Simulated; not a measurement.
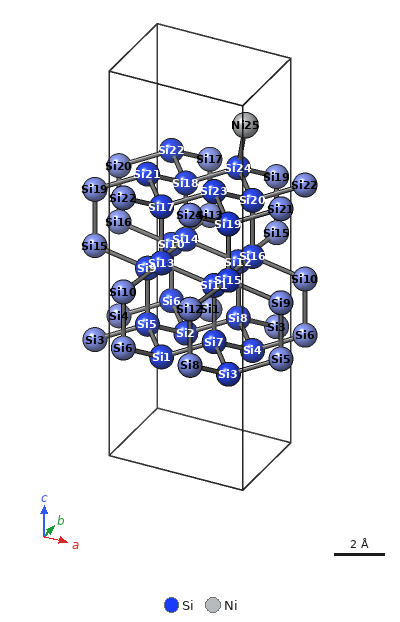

*The input geometry (ball-and-stick view of the cell of the calculation, with the vacuum cut short, seen slightly off an axis; neighbours outside the cell are drawn fainter; atoms are numbered from 1 in the order of the input). An atom can appear more than once, as a periodic image.*

Near neighbours in the periodic cell (some may lie outside the picture): Si has 3 Si at 2.35 Å; Si has 4 Si at 2.35 to 2.37 Å; Si has 1 Ni at 2.36 Å and 3 Si at 2.35 Å; Ni has 1 Si at 2.36 Å.

**Geometry relaxation of NiSi₂₄ (part 1 of 4)**

The run: geometry relaxation of NiSi₂₄ (slab, 25 atoms in the cell). Method and program: DFT PBEsol, scalar-relativistic, plane waves, PAW, spin-polarised.

The structure derives from a Materials Project entry. The input holds or restrains some coordinates. Forces given for the steps count only the free coordinates. It belongs to a series of runs on one base structure; here: Ni at a bridge Si-Si site, atoms relaxed. Figures and captions count atoms from 1; the log counts them from 0 in places.

**Output**
```
Engine: dft, x86_64-unknown-linux-gnu
Pseudopotentials: kind: paw
Pseudopotential: Si, paw, valence charge 4, recommended cutoff 420 eV (normal), Si.paw
Pseudopotential: Ni, paw, valence charge 18, recommended cutoff 420 eV (normal), Ni.paw
Functional definition: PBEsol
  exchange = pbesol_x
  correlation = pbesol_c
Crystal: 25 atoms, lattice volume = 1485.348 Å³
Basis set: ecut = 420 eV, 29023 PW (Γ), exchange–correlation on 108×108×400 points (8 copies of the dense FFT grid, shifted against one another)
Bands: 83, of which v1, the nominal top of the filled ones, is band 57 counted from 1 (56 counted from 0)
Symmetry: 2 space group operations
k-points: 13 of 36 (time reversal used)
Non-local potential: Si, projectors of the file, l = 0: 2, l = 1: 2, l = 2: 2
Non-local potential: Ni, projectors of the file, l = 0: 3, l = 1: 2, l = 2: 3, l = 3: 1
PAW form: soft (Blöchl's): semilocal exchange-correlation on the pseudo side does not see the compensation charge
PAW frozen core: Si, regenerated for the run's functional, and the local potential with it (the file was generated under x = pbe(κ = 0.804, μ = 0.2195149727645171), c = pbe(β = 0.06672455060314922))
PAW frozen core: Ni, regenerated for the run's functional, and the local potential with it (the file was generated under x = pbe(κ = 0.804, μ = 0.2195149727645171), c = pbe(β = 0.06672455060314922))
PAW one-centre angular grid: Si, 110 points (default); XC on 64 Gauss nodes
PAW one-centre angular grid: Ni, 590 points (default); XC on 64 Gauss nodes
Initial density: superposition of atomic densities (neutral atoms: chi_scale 0, normalization atom)
Starting moments: Σ|m| = 2 μB on 1 of 25 sites
Initial wavefunctions: pseudopotential atomic-orbital guess
Functional: x = pbesol(κ = 0.804, μ = 0.12345679012345678), c = pbesol(β = 0.046)
SCF iter   1: F=—  HF=-20710.398245 eV  |F-HF|=—  |Δ(HF+E_count)|=         —  Δρ=1.58e-2 (↑1.29e-2 ↓1.58e-2)  dr2=1.74e1  dr2_m=4.39e-1  M=1.420 μB ∫|m|=1.826 μB  β_m=1.00  ethr=3.10e-3  p=0.000 e·Å  D=2.63e-7 V/Å  ΔV_dip=-0.00 eV  dr2_dipole=4.05e-1  V_vac-E_F(+/−)=6.28/6.28 eV  ⟨swp⟩=9.5  Hψ=12985  notcnv=0  defer=21
Mixer restart at iter 1: flushing history
efield: sawtooth ramp at fractional position 0.9800 (placed from the atoms, in the widest stretch of the axis that holds none; the zero of the levels goes with the place), width 0.0400; the density the first Hamiltonian is built on has a dipole p = 0.000 e·Å; the dipole correction subtracts the counter field D = 2.63e-7 V/Å, which shifts the + side's vacuum level by -0.00 eV against the − side's; the planar-averaged density in the ramp window peaks in size at 8.3e-7 e/Å³
preconditioner: auto → LDOS  [metal: Δε(μ)=0.008 eV  Ē_g=7.206 eV  σ=0.100 eV  W_gap=0.04  n_scr=136 (ndim 8)  ℏωp=9.9 eV  f_vac=0.575  D(μ)=21.53/eV (n_scr^D=92)]
spin=Collinear: LDOS preconditioning applied to the charge; magnetization (m = ρ↑ − ρ↓) channel mixes plain (no charge-response kernel on spin).
SCF iter   2: F=—  HF=-20708.595521 eV  |F-HF|=—  |Δ(HF+E_count)|=    1.80e0  Δρ=9.45e-3 (↑8.82e-3 ↓9.45e-3)  dr2=9.07e0  dr2_m=3.61e-2  M=1.215 μB ∫|m|=1.981 μB  β_m=0.53  ethr=3.10e-3  p=0.178 e·Å  D=2.17e-2 V/Å  ΔV_dip=-0.63 eV  dr2_dipole=1.17e-2  V_vac-E_F(+/−)=5.42/6.05 eV  ⟨swp⟩=2.8  Hψ=3276  notcnv=0  defer=385
density mixer auto → msr1: a metal under ldos (density of states about μ 0.94 of a free-electron gas's, 136 screened modes)
SCF iter   3: F=—  HF=-20707.674403 eV  |F-HF|=—  |Δ(HF+E_count)|=   9.21e-1  Δρ=3.39e-3 (↑2.96e-3 ↓3.39e-3)  dr2=1.76e0  dr2_m=4.39e-2  M=0.706 μB ∫|m|=2.146 μB  β_m=0.72  ethr=3.10e-3  p=0.367 e·Å  D=4.47e-2 V/Å  ΔV_dip=-1.30 eV  dr2_dipole=3.66e-1  V_vac-E_F(+/−)=4.21/5.51 eV  ⟨swp⟩=3.5  Hψ=3615  notcnv=0  defer=444
SCF iter   4: F=—  HF=-20707.978526 eV  |F-HF|=—  |Δ(HF+E_count)|=   3.04e-1  Δρ=2.31e-3 (↑2.31e-3 ↓1.13e-3)  dr2=5.29e-1  dr2_m=2.08e-2  M=0.367 μB ∫|m|=2.429 μB  β_m=0.79  ethr=1.54e-3  p=0.285 e·Å  D=3.47e-2 V/Å  ΔV_dip=-1.01 eV  dr2_dipole=1.19e-1  V_vac-E_F(+/−)=4.17/5.18 eV  ⟨swp⟩=2.3  Hψ=3078  notcnv=0  defer=438
SCF iter   5: F=—  HF=-20708.032924 eV  |F-HF|=—  |Δ(HF+E_count)|=   5.44e-2  Δρ=2.57e-3 (↑1.06e-3 ↓2.57e-3)  dr2=1.89e-1  dr2_m=2.37e-2  M=-0.037 μB ∫|m|=2.835 μB  β_m=0.85  ethr=4.64e-4  p=0.216 e·Å  D=2.63e-2 V/Å  ΔV_dip=-0.77 eV  dr2_dipole=3.16e-2  V_vac-E_F(+/−)=4.15/4.92 eV  ⟨swp⟩=2.1  Hψ=2949  notcnv=0  defer=439
SCF iter   6: F=—  HF=-20708.073856 eV  |F-HF|=—  |Δ(HF+E_count)|=         —  Δρ=1.38e-3 (↑1.13e-3 ↓1.38e-3)  dr2=4.96e-2  dr2_m=8.33e-3  M=-0.308 μB ∫|m|=3.554 μB  β_m=0.85  ethr=1.66e-4  p=0.184 e·Å  D=2.24e-2 V/Å  ΔV_dip=-0.65 eV  dr2_dipole=7.23e-3  V_vac-E_F(+/−)=4.11/4.77 eV  ⟨swp⟩=2.1  Hψ=3999  notcnv=0  defer=443
SCF iter   7: F=—  HF=-20708.091685 eV  |F-HF|=—  |Δ(HF+E_count)|=         —  Δρ=8.06e-4 (↑7.90e-4 ↓8.06e-4)  dr2=3.64e-2  dr2_m=4.76e-3  M=-0.321 μB ∫|m|=3.927 μB  β_m=0.85  ethr=4.35e-5  p=0.157 e·Å  D=1.91e-2 V/Å  ΔV_dip=-0.56 eV  dr2_dipole=8.22e-3  V_vac-E_F(+/−)=4.20/4.76 eV  ⟨swp⟩=2.0  Hψ=3959  notcnv=0  defer=440
Mixer restart at iter 7: flushing history
SCF iter   8: F=—  HF=-20708.102002 eV  |F-HF|=—  |Δ(HF+E_count)|=   1.03e-2  Δρ=9.63e-4 (↑4.46e-4 ↓9.63e-4)  dr2=1.27e-2  dr2_m=4.02e-3  M=-0.313 μB ∫|m|=4.191 μB  β_m=0.78  ethr=3.19e-5  p=0.157 e·Å  D=1.91e-2 V/Å  ΔV_dip=-0.56 eV  dr2_dipole=1.48e-4  V_vac-E_F(+/−)=4.17/4.73 eV  ⟨swp⟩=2.0  Hψ=3702  notcnv=0  defer=443
SCF iter   9: F=—  HF=-20708.105684 eV  |F-HF|=—  |Δ(HF+E_count)|=   3.68e-3  Δρ=5.33e-4 (↑4.83e-4 ↓5.33e-4)  dr2=6.34e-3  dr2_m=1.72e-3  M=-0.306 μB ∫|m|=4.294 μB  β_m=0.79  ethr=1.12e-5  p=0.151 e·Å  D=1.85e-2 V/Å  ΔV_dip=-0.54 eV  dr2_dipole=3.06e-4  V_vac-E_F(+/−)=4.19/4.73 eV  ⟨swp⟩=2.0  Hψ=3768  notcnv=0  defer=440
SCF iter  10: F=—  HF=-20708.110317 eV  |F-HF|=—  |Δ(HF+E_count)|=   4.63e-3  Δρ=2.59e-4 (↑2.59e-4 ↓2.53e-4)  dr2=4.76e-3  dr2_m=6.10e-4  M=-0.292 μB ∫|m|=4.487 μB  β_m=0.72  ethr=5.56e-6  p=0.154 e·Å  D=1.88e-2 V/Å  ΔV_dip=-0.55 eV  dr2_dipole=1.24e-3  V_vac-E_F(+/−)=4.19/4.73 eV  ⟨swp⟩=2.2  Hψ=3781  notcnv=0  defer=443
SCF iter  11: F=—  HF=-20708.112363 eV  |F-HF|=—  |Δ(HF+E_count)|=   2.05e-3  Δρ=9.63e-5 (↑5.58e-5 ↓9.63e-5)  dr2=1.66e-4  dr2_m=6.71e-5  M=-0.283 μB ∫|m|=4.662 μB  β_m=0.72  ethr=4.18e-6  p=0.151 e·Å  D=1.84e-2 V/Å  ΔV_dip=-0.54 eV  dr2_dipole=2.07e-6  V_vac-E_F(+/−)=4.18/4.72 eV  ⟨swp⟩=2.6  Hψ=3596  notcnv=0  defer=444
SCF iter  12: F=—  HF=-20708.112439 eV  |F-HF|=—  |Δ(HF+E_count)|=   7.63e-5  Δρ=5.40e-5 (↑3.09e-5 ↓5.40e-5)  dr2=5.23e-5  dr2_m=2.11e-5  M=-0.282 μB ∫|m|=4.680 μB  β_m=0.84  ethr=1.45e-7  p=0.150 e·Å  D=1.83e-2 V/Å  ΔV_dip=-0.53 eV  dr2_dipole=4.17e-6  V_vac-E_F(+/−)=4.18/4.71 eV  ⟨swp⟩=2.3  Hψ=3628  notcnv=0  defer=445
SCF iter  13: F=—  HF=-20708.112468 eV  |F-HF|=—  |Δ(HF+E_count)|=   2.90e-5  Δρ=4.98e-5 (↑2.20e-5 ↓4.98e-5)  dr2=5.19e-5  dr2_m=7.85e-6  M=-0.281 μB ∫|m|=4.683 μB  β_m=0.77  ethr=4.58e-8  p=0.150 e·Å  D=1.83e-2 V/Å  ΔV_dip=-0.53 eV  dr2_dipole=3.13e-6  V_vac-E_F(+/−)=4.18/4.71 eV  ⟨swp⟩=2.0  Hψ=3419  notcnv=0  defer=445
SCF iter  14: F=—  HF=-20708.112473 eV  |F-HF|=—  |Δ(HF+E_count)|=   4.83e-6  Δρ=1.11e-5 (↑7.24e-6 ↓1.11e-5)  dr2=1.98e-6  dr2_m=7.95e-7  M=-0.280 μB ∫|m|=4.692 μB  β_m=0.78  ethr=4.56e-8  p=0.150 e·Å  D=1.83e-2 V/Å  ΔV_dip=-0.53 eV  dr2_dipole=5.55e-11  V_vac-E_F(+/−)=4.18/4.71 eV  ⟨swp⟩=2.2  Hψ=3248  notcnv=0  defer=445
SCF iter  15: F=-20708.112477 eV  HF=-20708.112477 eV  |F-HF|=9.55e-8  |Δ(HF+E_count)|=   3.35e-6  Δρ=6.30e-6 (↑3.11e-6 ↓6.30e-6)  dr2=7.86e-7  dr2_m=2.25e-7  M=-0.279 μB ∫|m|=4.697 μB  ethr=1.73e-9  p=0.150 e·Å  D=1.83e-2 V/Å  ΔV_dip=-0.53 eV  dr2_dipole=3.36e-8  V_vac-E_F(+/−)=4.18/4.71 eV  ⟨swp⟩=19.5  Hψ=16695  notcnv=0
SCF 1 converged in 15 iterations: F = -20708.112477 eV  dr2 = 7.86e-7
  greatest PAW one-centre occupation: 1.003 electrons in one spin orbital (limit 2), on the Ni atom at site 24 (counted from 0), in its partial waves of l = 1
relax step   1: F+E_penalty+E_count = -20708.11247657 eV  Δ(F+E_penalty+E_count) = +0.000e0 eV  max|allowed force component| = 1.763e0 eV/Å  Δτ_max = 0.0000 Å  (15 SCF iters, dr2 threshold 4.00e-5 eV, accepted)
Initial density: handed on by an earlier stage of this run
Starting moments: Σ|m| = 2 μB on 1 of 25 sites; this step starts from the density that it was given
Initial wavefunctions: those handed on with the density
iter 1 solved again at ethr=3.36e-4 eV; its pass at ethr=3.10e-3 eV (dr2=3.83e-1 eV) is discarded
SCF iter   1: F=—  HF=-20708.091077 eV  |F-HF|=—  |Δ(HF+E_count)|=         —  Δρ=1.06e-2 (↑5.52e-3 ↓1.06e-2)  dr2=3.84e-1  dr2_m=7.91e-1  M=-0.262 μB ∫|m|=4.574 μB  β_m=1.00  ethr=3.36e-4  p=0.150 e·Å  D=1.83e-2 V/Å  ΔV_dip=-0.53 eV  dr2_dipole=3.16e-2  V_vac-E_F(+/−)=4.17/4.71 eV  ⟨swp⟩=1.0  Hψ=8636  notcnv=0  defer=297
efield: sawtooth ramp at fractional position 0.9800 (handed on by an earlier solve), width 0.0400; the density the first Hamiltonian is built on has a dipole p = 0.150 e·Å; the dipole correction subtracts the counter field D = 1.83e-2 V/Å, which shifts the + side's vacuum level by -0.53 eV against the − side's; the planar-averaged density in the ramp window peaks in size at 4.9e-7 e/Å³
preconditioner: auto → LDOS  [metal: Δε(μ)=0.016 eV  Ē_g=6.989 eV  σ=0.100 eV  W_gap=0.09  n_scr=136 (ndim 8)  ℏωp=9.9 eV  f_vac=0.591  D(μ)=6.69/eV (n_scr^D=8)]
spin=Collinear: LDOS preconditioning applied to the charge; magnetization (m = ρ↑ − ρ↓) channel mixes plain (no charge-response kernel on spin).
SCF iter   2: F=—  HF=-20708.466054 eV  |F-HF|=—  |Δ(HF+E_count)|=   3.75e-1  Δρ=2.33e-3 (↑2.15e-3 ↓2.33e-3)  dr2=1.02e-1  dr2_m=1.40e-3  M=-0.255 μB ∫|m|=4.593 μB  β_m=0.31  ethr=3.36e-4  p=0.168 e·Å  D=2.05e-2 V/Å  ΔV_dip=-0.60 eV  dr2_dipole=5.81e-3  V_vac-E_F(+/−)=4.12/4.72 eV  ⟨swp⟩=2.1  Hψ=3865  notcnv=0  defer=322
density mixer auto → msr1: a metal under ldos (density of states about μ 0.90 of a free-electron gas's, 136 screened modes)
SCF iter   3: F=—  HF=-20708.456545 eV  |F-HF|=—  |Δ(HF+E_count)|=   9.51e-3  Δρ=1.66e-3 (↑1.66e-3 ↓1.16e-3)  dr2=2.90e-2  dr2_m=3.53e-3  M=-0.261 μB ∫|m|=4.595 μB  β_m=0.51  ethr=8.98e-5  p=0.171 e·Å  D=2.08e-2 V/Å  ΔV_dip=-0.61 eV  dr2_dipole=7.99e-4  V_vac-E_F(+/−)=4.12/4.73 eV  ⟨swp⟩=2.0  Hψ=2434  notcnv=0  defer=352
SCF iter   4: F=—  HF=-20708.464650 eV  |F-HF|=—  |Δ(HF+E_count)|=   8.10e-3  Δρ=4.12e-4 (↑4.12e-4 ↓3.95e-4)  dr2=1.54e-3  dr2_m=8.94e-4  M=-0.270 μB ∫|m|=4.591 μB  β_m=0.75  ethr=2.55e-5  p=0.159 e·Å  D=1.94e-2 V/Å  ΔV_dip=-0.57 eV  dr2_dipole=1.44e-6  V_vac-E_F(+/−)=4.16/4.73 eV  ⟨swp⟩=2.0  Hψ=3734  notcnv=0  defer=366
SCF iter   5: F=—  HF=-20708.467549 eV  |F-HF|=—  |Δ(HF+E_count)|=   2.90e-3  Δρ=1.77e-4 (↑1.77e-4 ↓1.36e-4)  dr2=1.12e-3  dr2_m=6.73e-5  M=-0.267 μB ∫|m|=4.596 μB  β_m=0.74  ethr=1.35e-6  p=0.150 e·Å  D=1.82e-2 V/Å  ΔV_dip=-0.53 eV  dr2_dipole=2.18e-4  V_vac-E_F(+/−)=4.20/4.73 eV  ⟨swp⟩=2.1  Hψ=3734  notcnv=0  defer=366
SCF iter   6: F=—  HF=-20708.467411 eV  |F-HF|=—  |Δ(HF+E_count)|=   1.38e-4  Δρ=9.69e-5 (↑4.51e-5 ↓9.69e-5)  dr2=2.13e-4  dr2_m=1.56e-5  M=-0.266 μB ∫|m|=4.594 μB  β_m=0.71  ethr=9.79e-7  p=0.144 e·Å  D=1.75e-2 V/Å  ΔV_dip=-0.51 eV  dr2_dipole=1.08e-5  V_vac-E_F(+/−)=4.22/4.73 eV  ⟨swp⟩=2.0  Hψ=3662  notcnv=0  defer=363
SCF iter   7: F=—  HF=-20708.467393 eV  |F-HF|=—  |Δ(HF+E_count)|=   1.83e-5  Δρ=2.70e-5 (↑1.12e-5 ↓2.70e-5)  dr2=1.55e-5  dr2_m=3.06e-6  M=-0.265 μB ∫|m|=4.597 μB  β_m=0.77  ethr=1.86e-7  p=0.143 e·Å  D=1.75e-2 V/Å  ΔV_dip=-0.51 eV  dr2_dipole=2.09e-8  V_vac-E_F(+/−)=4.22/4.73 eV  ⟨swp⟩=2.0  Hψ=3616  notcnv=0  defer=363
SCF iter   8: F=-20708.467384 eV  HF=-20708.467401 eV  |F-HF|=1.71e-5  |Δ(HF+E_count)|=   7.99e-6  Δρ=2.29e-5 (↑1.75e-5 ↓2.29e-5)  dr2=1.84e-5  dr2_m=7.71e-7  M=-0.265 μB ∫|m|=4.598 μB  ethr=1.36e-8  p=0.143 e·Å  D=1.74e-2 V/Å  ΔV_dip=-0.51 eV  dr2_dipole=1.59e-6  V_vac-E_F(+/−)=4.22/4.73 eV  ⟨swp⟩=14.8  Hψ=13100  notcnv=0
SCF 2 converged in 8 iterations: F = -20708.467384 eV  dr2 = 1.84e-5
[... from here on the iterations of each SCF are left out, up to the last one ...]
relax step   2: F+E_penalty+E_count = -20708.46738356 eV  Δ(F+E_penalty+E_count) = -3.549e-1 eV  max|allowed force component| = 1.433e0 eV/Å  Δτ_max = 0.1945 Å  (8 SCF iters, dr2 threshold 1.00e-4 eV, accepted)
[... from here on the SCF iterations and repeated set-up lines of each step are left out, up to the last step ...]
SCF 3 converged in 8 iterations: F = -20708.764544 eV  dr2 = 9.11e-6
relax step   3: F+E_penalty+E_count = -20708.76454407 eV  Δ(F+E_penalty+E_count) = -2.972e-1 eV  max|allowed force component| = 9.727e-1 eV/Å  Δτ_max = 0.1943 Å  (8 SCF iters, dr2 threshold 1.00e-4 eV, accepted)
SCF 4 converged in 9 iterations: F = -20709.047572 eV  dr2 = 5.68e-6
relax step   4: F+E_penalty+E_count = -20709.04757185 eV  Δ(F+E_penalty+E_count) = -2.830e-1 eV  max|allowed force component| = 8.899e-1 eV/Å  Δτ_max = 0.1950 Å  (9 SCF iters, dr2 threshold 1.00e-4 eV, accepted)
SCF 5 converged in 9 iterations: F = -20709.349479 eV  dr2 = 2.19e-6
relax step   5: F+E_penalty+E_count = -20709.34947940 eV  Δ(F+E_penalty+E_count) = -3.019e-1 eV  max|allowed force component| = 8.607e-1 eV/Å  Δτ_max = 0.1950 Å  (9 SCF iters, dr2 threshold 1.00e-4 eV, accepted)
SCF 6 converged in 9 iterations: F = -20709.657523 eV  dr2 = 5.45e-6
relax step   6: F+E_penalty+E_count = -20709.65752294 eV  Δ(F+E_penalty+E_count) = -3.080e-1 eV  max|allowed force component| = 7.659e-1 eV/Å  Δτ_max = 0.1940 Å  (9 SCF iters, dr2 threshold 1.00e-4 eV, accepted)
SCF 7 converged in 8 iterations: F = -20709.958324 eV  dr2 = 2.58e-5
relax step   7: F+E_penalty+E_count = -20709.95832425 eV  Δ(F+E_penalty+E_count) = -3.008e-1 eV  max|allowed force component| = 5.354e-1 eV/Å  Δτ_max = 0.1949 Å  (8 SCF iters, dr2 threshold 1.00e-4 eV, accepted)
SCF 8 converged in 9 iterations: F = -20710.159480 eV  dr2 = 8.16e-6
```

Timing: the PBEsol relaxation behind this (25 atoms in its input) took 23 min (wall time) on 4 threads of Intel Xeon Platinum 8259CL (Skylake/Cascade Lake), with a peak memory of 4.5 GiB. Launch command: `dft run input.yaml --threads 4 --pin off --max-ram 8847MiB --backend cpu --events-out ev --progress --plain --runs-dir out`. The host was shared with other jobs. The program was a development build.
